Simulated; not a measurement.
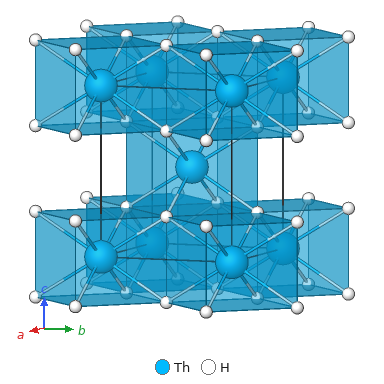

System: ThH₂, space group I4/mmm (No. 139). The picture shows the conventional cell.

Structure:
```cif
data_structure
_symmetry_space_group_name_H-M 'P 1'
_symmetry_Int_Tables_number 1
_cell_length_a 3.8380
_cell_length_b 3.8380
_cell_length_c 3.8380
_cell_angle_alpha 115.430
_cell_angle_beta 115.430
_cell_angle_gamma 98.117
_cell_volume 42.28
loop_
_atom_site_label
_atom_site_type_symbol
_atom_site_fract_x
_atom_site_fract_y
_atom_site_fract_z
_atom_site_occupancy
Th1 Th 0.00000 0.00000 0.00000 1
H1 H 0.25000 0.75000 0.50000 1
H2 H 0.75000 0.25000 0.50000 1
```

Method: all-electron LAPW DFT, no spin polarisation; energies at scaled volumes of the given cell, shape and fractions fixed, counted from the fit's minimum, third-order Birch-Murnaghan fit. Level: PBE.

- k mesh: 9×9×9
- occupations: Fermi–Dirac
- smearing width: 0.05 eV
- potentials: all electron LAPW, scalar relativistic
- program settings: basis error eV/atom 0.001

Describe the result: the energy against volume. The volume takes the values 13.53, 13.81, 14.09, 14.37, 14.66, 14.94 Å³/atom.

A third-order Birch–Murnaghan fit gives V0 = 13.58 Å³/atom, B0 = 94 GPa and B′ = 3.8. The energy rises from 0.06 meV/atom at volume 13.53 Å³/atom to 34.23 meV/atom at 14.94 Å³/atom.

```json
{"volume (Å³/atom)": "13.53", "energy (meV/atom)": "0.06"}
{"volume (Å³/atom)": "13.81", "energy (meV/atom)": "1.12"}
{"volume (Å³/atom)": "14.09", "energy (meV/atom)": "5.36"}
{"volume (Å³/atom)": "14.37", "energy (meV/atom)": "12.46"}
{"volume (Å³/atom)": "14.66", "energy (meV/atom)": "22.17"}
{"volume (Å³/atom)": "14.94", "energy (meV/atom)": "34.23"}
```

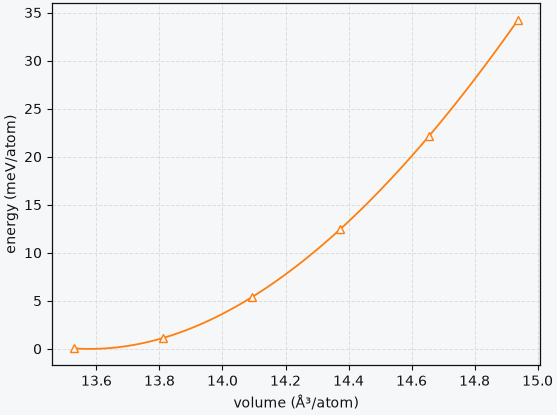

Limits of the calculation: the fit and the printed pressures don't fully agree, or the minimum lies near the end of the range; spin-orbit coupling left out, heavy elements; shape and atomic fractions are frozen while scaling, which makes layered, chain and framework solids too stiff.

The PBE equation of state behind this (3 atoms in its input) took 23 s (wall time) on 4 threads of Arm Neoverse V1. The host was shared, and the program was a development build.
